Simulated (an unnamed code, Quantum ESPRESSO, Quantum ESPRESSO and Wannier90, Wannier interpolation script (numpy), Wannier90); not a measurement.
**BaBi3: spin Hall conductivity from Wannier functions**

How well does BaBi3 turn a charge current into a spin current?

Main program and level: Quantum ESPRESSO and Wannier90; PBE, plane waves, spinors with spin–orbit coupling; Wannier interpolation.

## Step 1: Set-up

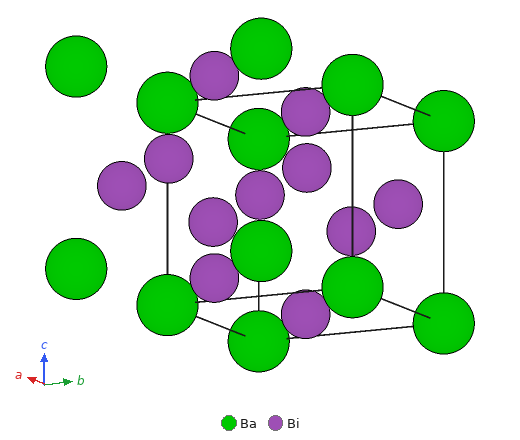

Start, viewed from a free direction; barium green, bismuth purple. 2×1×1 cells are drawn. Some periodic images of atoms are drawn too.

Structure file:

```cif
data_structure
_symmetry_space_group_name_H-M 'P 1'
_symmetry_Int_Tables_number 1
_cell_length_a 5.1524
_cell_length_b 5.1524
_cell_length_c 5.1524
_cell_angle_alpha 90.000
_cell_angle_beta 90.000
_cell_angle_gamma 90.000
_cell_volume 136.78
loop_
_atom_site_label
_atom_site_type_symbol
_atom_site_fract_x
_atom_site_fract_y
_atom_site_fract_z
_atom_site_occupancy
Ba1 Ba 0.00000 0.00000 0.00000 1
Bi2 Bi 0.00000 0.50000 0.50000 1
Bi3 Bi 0.50000 0.00000 0.50000 1
Bi4 Bi 0.50000 0.50000 0.00000 1
```

The cell is taken from the Materials Project. The cell comes from a database of computed structures and need not be a phase that has been made.

## Step 2: SCF on spinors

Without spin–orbit coupling the spin Hall conductivity of a non-magnetic crystal vanishes, so the run uses two-component states. It also sets the energy scale for the windows of the Wannier step.

The input, scf.in:

```
&control
  calculation = 'scf', prefix = 'w', outdir = './tmp', pseudo_dir = './pseudo'
/
&system
  ibrav = 0, nat = 4, ntyp = 2
  ecutwfc = 50
  occupations = 'smearing', smearing = 'fd', degauss = 0.003675
  nbnd = 83
  noncolin = .true., lspinorb = .true.
/
&electrons
  conv_thr = 1e-09, mixing_beta = 0.4, mixing_mode = 'plain', electron_maxstep = 100
/
CELL_PARAMETERS angstrom
 5.15243152 0.00000000 0.00000000
 0.00000000 5.15243152 0.00000000
 0.00000000 0.00000000 5.15243152
ATOMIC_SPECIES
 Ba 1.0 Ba.upf
 Bi 1.0 Bi.upf
ATOMIC_POSITIONS crystal
 Ba 0.00000000 0.00000000 0.00000000
 Bi 0.00000000 0.50000000 0.50000000
 Bi 0.50000000 0.00000000 0.50000000
 Bi 0.50000000 0.50000000 0.00000000
K_POINTS automatic
 4 4 4 0 0 0
```

The run is started by

```bash
OMP_NUM_THREADS=1 mpirun -n 4 pw.x -nk 4 -in scf.in > scf.out
```

The log of the run:

```text
[excerpt: banner, timings and solver notes left out]
Program PWSCF v.7.5 starts
     bravais-lattice index     =            0
     lattice parameter (alat)  =       9.7367  a.u.
     unit-cell volume          =     923.0671 (a.u.)^3
     number of atoms/cell      =            4
     number of atomic types    =            2
     number of electrons       =        55.00
     number of Kohn-Sham states=           83
     kinetic-energy cutoff     =      50.0000  Ry
     charge density cutoff     =     200.0000  Ry
     scf convergence threshold =      1.0E-09
     mixing beta               =       0.4000
     number of iterations used =            8  plain     mixing
     Exchange-correlation= PBE
                           (   1   4   3   4   0   0   0)
     Non magnetic calculation with spin-orbit
     celldm(1)=   9.736684  celldm(2)=   0.000000  celldm(3)=   0.000000
     celldm(4)=   0.000000  celldm(5)=   0.000000  celldm(6)=   0.000000
     crystal axes: (cart. coord. in units of alat)
               a(1) = (   1.000000   0.000000   0.000000 )
               a(2) = (   0.000000   1.000000   0.000000 )
               a(3) = (   0.000000   0.000000   1.000000 )
     reciprocal axes: (cart. coord. in units 2 pi/alat)
               b(1) = (  1.000000  0.000000  0.000000 )
               b(2) = (  0.000000  1.000000  0.000000 )
               b(3) = (  0.000000  0.000000  1.000000 )
     PseudoPot. # 1 for Ba read from file:
     ./pseudo/Ba.upf
     Pseudo is Norm-conserving + core correction, Zval = 10.0
     Generated using ONCVPSP code by D. R. Hamann
     PseudoPot. # 2 for Bi read from file:
     ./pseudo/Bi.upf
     Pseudo is Norm-conserving + core correction, Zval = 15.0
     Generated using ONCVPSP code by D. R. Hamann
     atomic species   valence    mass     pseudopotential
     Ba               10.00     1.00000     Ba( 1.00)
     Bi               15.00     1.00000     Bi( 1.00)
     48 Sym. Ops., with inversion, found
   Cartesian axes
     site n.     atom                  positions (alat units)
         1        Ba     tau(   1) = (   0.0000000   0.0000000   0.0000000  )
         2        Bi     tau(   2) = (   0.0000000   0.5000000   0.5000000  )
         3        Bi     tau(   3) = (   0.5000000   0.0000000   0.5000000  )
         4        Bi     tau(   4) = (   0.5000000   0.5000000   0.0000000  )
     number of k points=    10  Fermi-Dirac smearing, width (Ry)=  0.0037
                       cart. coord. in units 2pi/alat
[... cut ...]
   -13.3559 -13.3559 -13.3530 -13.3530 -13.3350 -13.3350 -10.4303 -10.4303
   -10.4080 -10.4080 -10.3947 -10.3947 -10.3903 -10.3903 -10.3772 -10.3772
   -10.3764 -10.3764 -10.3656 -10.3656 -10.3387 -10.3387 -10.3326 -10.3326
    -3.9353  -3.9353  -2.0912  -2.0912  -1.9710  -1.9710   0.3214   0.3214
     0.5299   0.5299   0.5893   0.5893   6.7249   6.7249   7.0306   7.0306
     7.8190   7.8190   8.3881   8.3881  11.1970  11.1970  11.9402  11.9402
    11.9534  11.9534  13.1906  13.1906  13.7359  13.7359  13.9624  13.9624
    14.5080  14.5080  15.0923  15.0923  15.4305  15.4305  16.0134  16.0134
    16.0754  16.0754  17.7072  17.7072  17.7913  17.7913  19.0014  19.0014
    19.9436  19.9437  20.0266
          k =-0.5000-0.5000-0.5000 (  5520 PWs)   bands (ev):
   -17.1703 -17.1703 -13.3859 -13.3859 -13.3859 -13.3859 -13.3597 -13.3597
   -13.3547 -13.3547 -13.3547 -13.3547 -13.3285 -13.3285 -10.4373 -10.4373
   -10.4167 -10.4167 -10.3939 -10.3939 -10.3939 -10.3939 -10.3730 -10.3730
   -10.3730 -10.3730 -10.3603 -10.3603 -10.3268 -10.3268 -10.3268 -10.3268
    -3.9339  -3.9339  -2.0021  -2.0021  -2.0021  -2.0021   0.4384   0.4384
     0.4429   0.4429   0.4429   0.4429   5.9992   5.9992   7.4493   7.4493
     7.4493   7.4493   8.1200   8.1200  12.6372  12.6372  13.3052  13.3052
    13.3052  13.3052  13.4114  13.4114  14.3199  14.3199  14.3199  14.3199
    14.3783  14.3783  14.6630  14.6630  14.6630  14.6630  14.6955  14.6955
    14.6955  14.6955  18.9645  18.9645  18.9645  18.9645  19.0254  19.0254
    19.0603  19.0603  19.0603
     the Fermi energy is    10.6894 ev
!    total energy              =    -547.72669048 Ry
     estimated scf accuracy    <          2.1E-10 Ry
     smearing contrib. (-TS)   =      -0.00106947 Ry
     internal energy E=F+TS    =    -547.72562101 Ry
     The total energy is F=E-TS. E is the sum of the following terms:
     one-electron contribution =    -152.71566735 Ry
     hartree contribution      =     108.11389093 Ry
     xc contribution           =    -142.67476039 Ry
     ewald contribution        =    -360.44908421 Ry
     convergence has been achieved in   8 iterations
     XML data file, charge density, pseudopotentials, collected wavefunctions
     Called by init_run:
     Called by electrons:
     Called by c_bands:
     Called by *egterg:
     Called by h_psi:
                                        0.00s GPU  (     125 calls)
     General routines
     Parallel routines
=------------------------------------------------------------------------------=
   JOB DONE.
=------------------------------------------------------------------------------=
=------------------------------------------------------------------------------=
   JOB DONE.
=------------------------------------------------------------------------------=
```

Wall time 51 s (4 MPI ranks of Arm Neoverse V1, shared host).

This step gave:

| Quantity | Value |
| --- | --- |
| Fermi energy | 10.69 eV |

The run, held to time reversal, converged; its Fermi energy lies at 10.69 eV on this program's zero.

## Step 3: States along a path

A path that lies mostly off the mesh serves as the test of the interpolation.

The input, bands.in:

```
&control
  calculation = 'bands', prefix = 'w', outdir = './tmp', pseudo_dir = './pseudo', verbosity = 'low'
/
&system
  ibrav = 0, nat = 4, ntyp = 2
  ecutwfc = 50
  occupations = 'smearing', smearing = 'fd', degauss = 0.003675
  nbnd = 83
  noncolin = .true., lspinorb = .true.
/
&electrons
  conv_thr = 1e-09, mixing_beta = 0.4, mixing_mode = 'plain', electron_maxstep = 100, diago_full_acc = .true.
/
CELL_PARAMETERS angstrom
 5.15243152 0.00000000 0.00000000
 0.00000000 5.15243152 0.00000000
 0.00000000 0.00000000 5.15243152
ATOMIC_SPECIES
 Ba 1.0 Ba.upf
 Bi 1.0 Bi.upf
ATOMIC_POSITIONS crystal
 Ba 0.00000000 0.00000000 0.00000000
 Bi 0.00000000 0.50000000 0.50000000
 Bi 0.50000000 0.00000000 0.50000000
 Bi 0.50000000 0.50000000 0.00000000
K_POINTS crystal_b
6
 0.00000000 0.00000000 0.00000000 10
 0.00000000 0.50000000 0.00000000 10
 0.50000000 0.50000000 0.00000000 10
 0.00000000 0.00000000 0.00000000 10
 0.50000000 0.50000000 0.50000000 10
 0.00000000 0.50000000 0.00000000 10
```

The run is started by

```bash
OMP_NUM_THREADS=1 mpirun -n 4 pw.x -nk 4 -in bands.in > bands.out
```

The log of the run:

```text
[excerpt: banner, timings and solver notes left out]
[banner, memory and clock lines left out]
     bravais-lattice index     =            0
     lattice parameter (alat)  =       9.7367  a.u.
     unit-cell volume          =     923.0671 (a.u.)^3
     number of atoms/cell      =            4
     number of atomic types    =            2
     number of electrons       =        55.00
     number of Kohn-Sham states=           83
     kinetic-energy cutoff     =      50.0000  Ry
     charge density cutoff     =     200.0000  Ry
     Exchange-correlation= PBE
[...]
-3.9307  -3.9307  -2.2350  -2.2350  -1.8537  -1.8537  -0.0108  -0.0108
     0.1895   0.1895   1.4843   1.4843   7.1835   7.1835   8.4238   8.4238
     8.7903   8.7903   8.8755   8.8755   9.1650   9.1650  10.6187  10.6187
    10.7137  10.7137  11.6787  11.6787  12.9220  12.9220  13.4350  13.4350
    13.9954  13.9954  15.6096  15.6096  16.3552  16.3552  16.6949  16.6949
    16.9313  16.9313  17.1341  17.1341  17.3930  17.3930  18.1181  18.1181
    18.8103  18.8103  19.1593
     XML data file, pseudopotentials, collected wavefunctions
                                        0.00s GPU  (     655 calls)
                                        0.00s GPU  (     655 calls)
```

The job ended after 3.6 min (4 MPI ranks; 14 min of CPU time).

## Step 4: Non-self-consistent run

This interface needs every point of a uniform mesh, without symmetry, and many empty states for the outer window.

The input, nscf.in:

```
&control
  calculation = 'nscf', prefix = 'w', outdir = './tmp', pseudo_dir = './pseudo', verbosity = 'low'
/
&system
  ibrav = 0, nat = 4, ntyp = 2
  ecutwfc = 50
  occupations = 'smearing', smearing = 'fd', degauss = 0.003675
  nbnd = 124
  noncolin = .true., lspinorb = .true.
  nosym = .true., noinv = .true.
/
&electrons
  conv_thr = 1e-09, mixing_beta = 0.4, mixing_mode = 'plain', electron_maxstep = 100, diago_full_acc = .true.
/
CELL_PARAMETERS angstrom
 5.15243152 0.00000000 0.00000000
 0.00000000 5.15243152 0.00000000
 0.00000000 0.00000000 5.15243152
ATOMIC_SPECIES
 Ba 1.0 Ba.upf
 Bi 1.0 Bi.upf
ATOMIC_POSITIONS crystal
 Ba 0.00000000 0.00000000 0.00000000
 Bi 0.00000000 0.50000000 0.50000000
 Bi 0.50000000 0.00000000 0.50000000
 Bi 0.50000000 0.50000000 0.00000000
K_POINTS crystal
27
 0.0000000000 0.0000000000 0.0000000000 0.03703704
 0.0000000000 0.0000000000 0.3333333333 0.03703704
 0.0000000000 0.0000000000 0.6666666667 0.03703704
 ... (the rest of the uniform mesh)
```

The run is started by

```bash
OMP_NUM_THREADS=1 mpirun -n 4 pw.x -nk 4 -in nscf.in > nscf.out
```

The log of the run:

```text
[excerpt: banner, timings and solver notes left out]
[banner, memory and clock lines left out]
     bravais-lattice index     =            0
     lattice parameter (alat)  =       9.7367  a.u.
     unit-cell volume          =     923.0671 (a.u.)^3
     number of atoms/cell      =            4
     number of atomic types    =            2
     number of electrons       =        55.00
     number of Kohn-Sham states=          124
     kinetic-energy cutoff     =      50.0000  Ry
     charge density cutoff     =     200.0000  Ry
[...]
21.2534  21.2534  21.3640  21.3640  21.7006  21.7006  22.5893  22.5893
    23.0112  23.0112  23.1712  23.1712  23.6340  23.6340  23.9011  23.9011
    23.9685  23.9685  24.6645  24.6645  24.8402  24.8402  26.2733  26.2733
    26.2884  26.2884  26.2928  26.2928  26.6114  26.6114  27.6915  27.6915
    28.2053  28.2053  28.4043  28.4043
     the Fermi energy is    10.9009 ev
     (compare with:    10.6894 eV, computed in scf)
     XML data file, pseudopotentials, collected wavefunctions
                                        0.00s GPU  (     420 calls)
                                        0.00s GPU  (     420 calls)
```

The job ended after 3.6 min (4 MPI ranks).

## Step 5: The interface to Wannier90

Overlaps between neighbouring points give spreads and the position operator; the spin matrices serve the spin current.

The input, pw2wan.in:

```
&inputpp
  outdir = './tmp', prefix = 'w', seedname = 'w'
  write_mmn = .true., write_amn = .true., write_spn = .true., spn_formatted = .true.
/
```

The run is started by

```bash
OMP_NUM_THREADS=1 mpirun -n 4 pw2wannier90.x -in pw2wan.in > pw2wannier90.out
```

The log of the run:

```text
[excerpt: banner, timings and solver notes left out]
[banner, memory and clock lines left out]
     Reading nscf_save data
     ./tmp/w.save/
     IMPORTANT: XC functional enforced from input :
     Exchange-correlation= PBE
                           (   1   4   3   4   0   0   0)
     Any further DFT definition will be discarded
     Please, verify this is what you really want
     Reading collected, re-writing distributed wavefunctions
      Spin CASE ( non-collinear )
  Wannier mode is: standalone
  -----------------
  *** Reading nnkp
  -----------------
[...]
0.000000    0.000000    0.000000  1  1  1    1.000000
[... cut ...]
  *** Compute  A projections
  Number of local k points =       27
  AMN calculated
  ---------------
  *** Compute  M
  ---------------
  Number of local k points =       27
  MMN calculated
  ------------------
  *** Compute  Spin
  ------------------
  Number of local k points =       27
  SPIN calculated
  *** Orbital terms are not computed
  *** SHC terms are not computed
  ----------------
  *** Write bands
  ----------------
  *** Plot info is not printed
  *** Parity info is not printed
  ------------
  *** Stop pp
  ------------
     Internal routines:
     Internal routines:
```

Elapsed: 26 s, on 4 MPI ranks.

## Step 6: Wannier90

The subspace is chosen for smoothness across the zone with the frozen states kept; with no localisation steps the functions are the projections of the trial orbitals on that subspace.

The input, w.win:

```
num_wann = 42
num_bands = 86
exclude_bands = 1-38
dis_win_max = 27.69
dis_froz_max = 12.69
dis_num_iter = 40
dis_conv_tol = 1e-7
dis_mix_ratio = 0.8
num_iter = 0
conv_tol = 1e-6
conv_window = 4
num_print_cycles = 50
guiding_centres = true
spinors = true
spn_formatted = true
write_u_matrices = true
begin projections
f=0.000000,0.000000,0.000000:s;p;d
f=0.000000,0.500000,0.500000:s;p
f=0.500000,0.000000,0.500000:s;p
f=0.500000,0.500000,0.000000:s;p
end projections
begin unit_cell_cart
ang
 5.15243152 0.00000000 0.00000000
 0.00000000 5.15243152 0.00000000
 0.00000000 0.00000000 5.15243152
end unit_cell_cart
begin atoms_frac
Ba 0.00000000 0.00000000 0.00000000
Bi 0.00000000 0.50000000 0.50000000
Bi 0.50000000 0.00000000 0.50000000
Bi 0.50000000 0.50000000 0.00000000
end atoms_frac
mp_grid = 3 3 3
begin kpoints
 0.0000000000 0.0000000000 0.0000000000
 0.0000000000 0.0000000000 0.3333333333
 0.0000000000 0.0000000000 0.6666666667
 ... (the rest of the uniform mesh)
end kpoints
```

The run is started by

```bash
OMP_NUM_THREADS=1 mpirun -n 4 wannier90.x w > wannier90.out
```

The log of the run:

```text
[excerpt: banners, tables of k-points and intermediate centres left out]
                                    SYSTEM
                                    ------
                              Lattice Vectors (Ang)
                    a_1     5.152432   0.000000   0.000000
                    a_2     0.000000   5.152432   0.000000
                    a_3     0.000000   0.000000   5.152432
                   Unit Cell Volume:     136.78444  (Ang^3)
                        Reciprocal-Space Vectors (Ang^-1)
                    b_1     1.219460   0.000000   0.000000
                    b_2     0.000000   1.219460   0.000000
                    b_3     0.000000   0.000000   1.219460
 *----------------------------------------------------------------------------*
 |   Site       Fractional Coordinate          Cartesian Coordinate (Ang)     |
 +----------------------------------------------------------------------------+
 | ba   1   0.00000   0.00000   0.00000   |    0.00000   0.00000   0.00000    |
 | bi   1   0.00000   0.50000   0.50000   |    0.00000   2.57622   2.57622    |
 | bi   2   0.50000   0.00000   0.50000   |    2.57622   0.00000   2.57622    |
 | bi   3   0.50000   0.50000   0.00000   |    2.57622   2.57622   0.00000    |
 *----------------------------------------------------------------------------*
[... cut ...]
  WF centre and spread   24  (  0.000000,  2.576216,  2.576216 )     2.63724910
  WF centre and spread   25  (  0.000000,  2.576216,  2.576216 )     2.32488142
  WF centre and spread   26  ( -0.000000,  2.576216,  2.576216 )     2.32488143
  WF centre and spread   27  (  2.576216, -0.000000,  2.576216 )     2.26758630
  WF centre and spread   28  (  2.576216,  0.000000,  2.576216 )     2.26758630
  WF centre and spread   29  (  2.576216,  0.000000,  2.576216 )     2.32486880
  WF centre and spread   30  (  2.576216, -0.000000,  2.576216 )     2.32486880
  WF centre and spread   31  (  2.576216, -0.000000,  2.576216 )     2.32488142
  WF centre and spread   32  (  2.576216, -0.000000,  2.576216 )     2.32488142
  WF centre and spread   33  (  2.576216, -0.000000,  2.576216 )     2.63724910
  WF centre and spread   34  (  2.576216,  0.000000,  2.576216 )     2.63724910
  WF centre and spread   35  (  2.576216,  2.576216,  0.000000 )     2.26791680
  WF centre and spread   36  (  2.576216,  2.576216,  0.000000 )     2.26791680
  WF centre and spread   37  (  2.576216,  2.576216, -0.000000 )     2.63723898
  WF centre and spread   38  (  2.576216,  2.576216, -0.000000 )     2.63723898
  WF centre and spread   39  (  2.576216,  2.576216,  0.000000 )     2.32487537
  WF centre and spread   40  (  2.576216,  2.576216,  0.000000 )     2.32487537
  WF centre and spread   41  (  2.576216,  2.576216,  0.000000 )     2.32487537
  WF centre and spread   42  (  2.576216,  2.576216, -0.000000 )     2.32487537
  Sum of centres and spreads ( 41.219452, 41.219452, 41.219452 )   124.93385463
         Spreads (Ang^2)       Omega I      =    78.217564772
        ================       Omega D      =     0.053048646
                               Omega OD     =    46.663241275
    Final Spread (Ang^2)       Omega Total  =   124.933854693
 Writing checkpoint file w.chk... done
 *---------------------------------------------------------------------------*
 |                               PLOTTING                                    |
 *---------------------------------------------------------------------------*
 *===========================================================================*
 *===========================================================================*
 All done: wannier90 exiting
```

Wannier90's subspace iteration was stopped at its cap, which is common practice; the check of the interpolation is the first test of the model.

Read from the output:

```
gauge-invariant spread : 78.22 Å²
diagonal spread        : 0.05305 Å²
off-diagonal spread    : 46.66 Å²
total spread           : 124.9 Å²
```

(Continued in part 2 of 2.)

[Logs and program files are shortened in this print: banners, set-up blocks, solver, clock and traceback lines can be left out without a mark of their own.]

[Logs are printed without paths, hosts, clocks, repeated set-up lines and the standing remarks that a program may print on its own settings, such as how far it seeks lower states.]

[Hosts, paths, dates, database ids (printed as entryN), source tags and the programs' standing remarks are cut or masked in the printed files.]

[Where a cell is said to come from a database of computed structures, the database is the Materials Project.]

[Lattice constants of own cells that a recipe calls measured were typed without a cited source.]
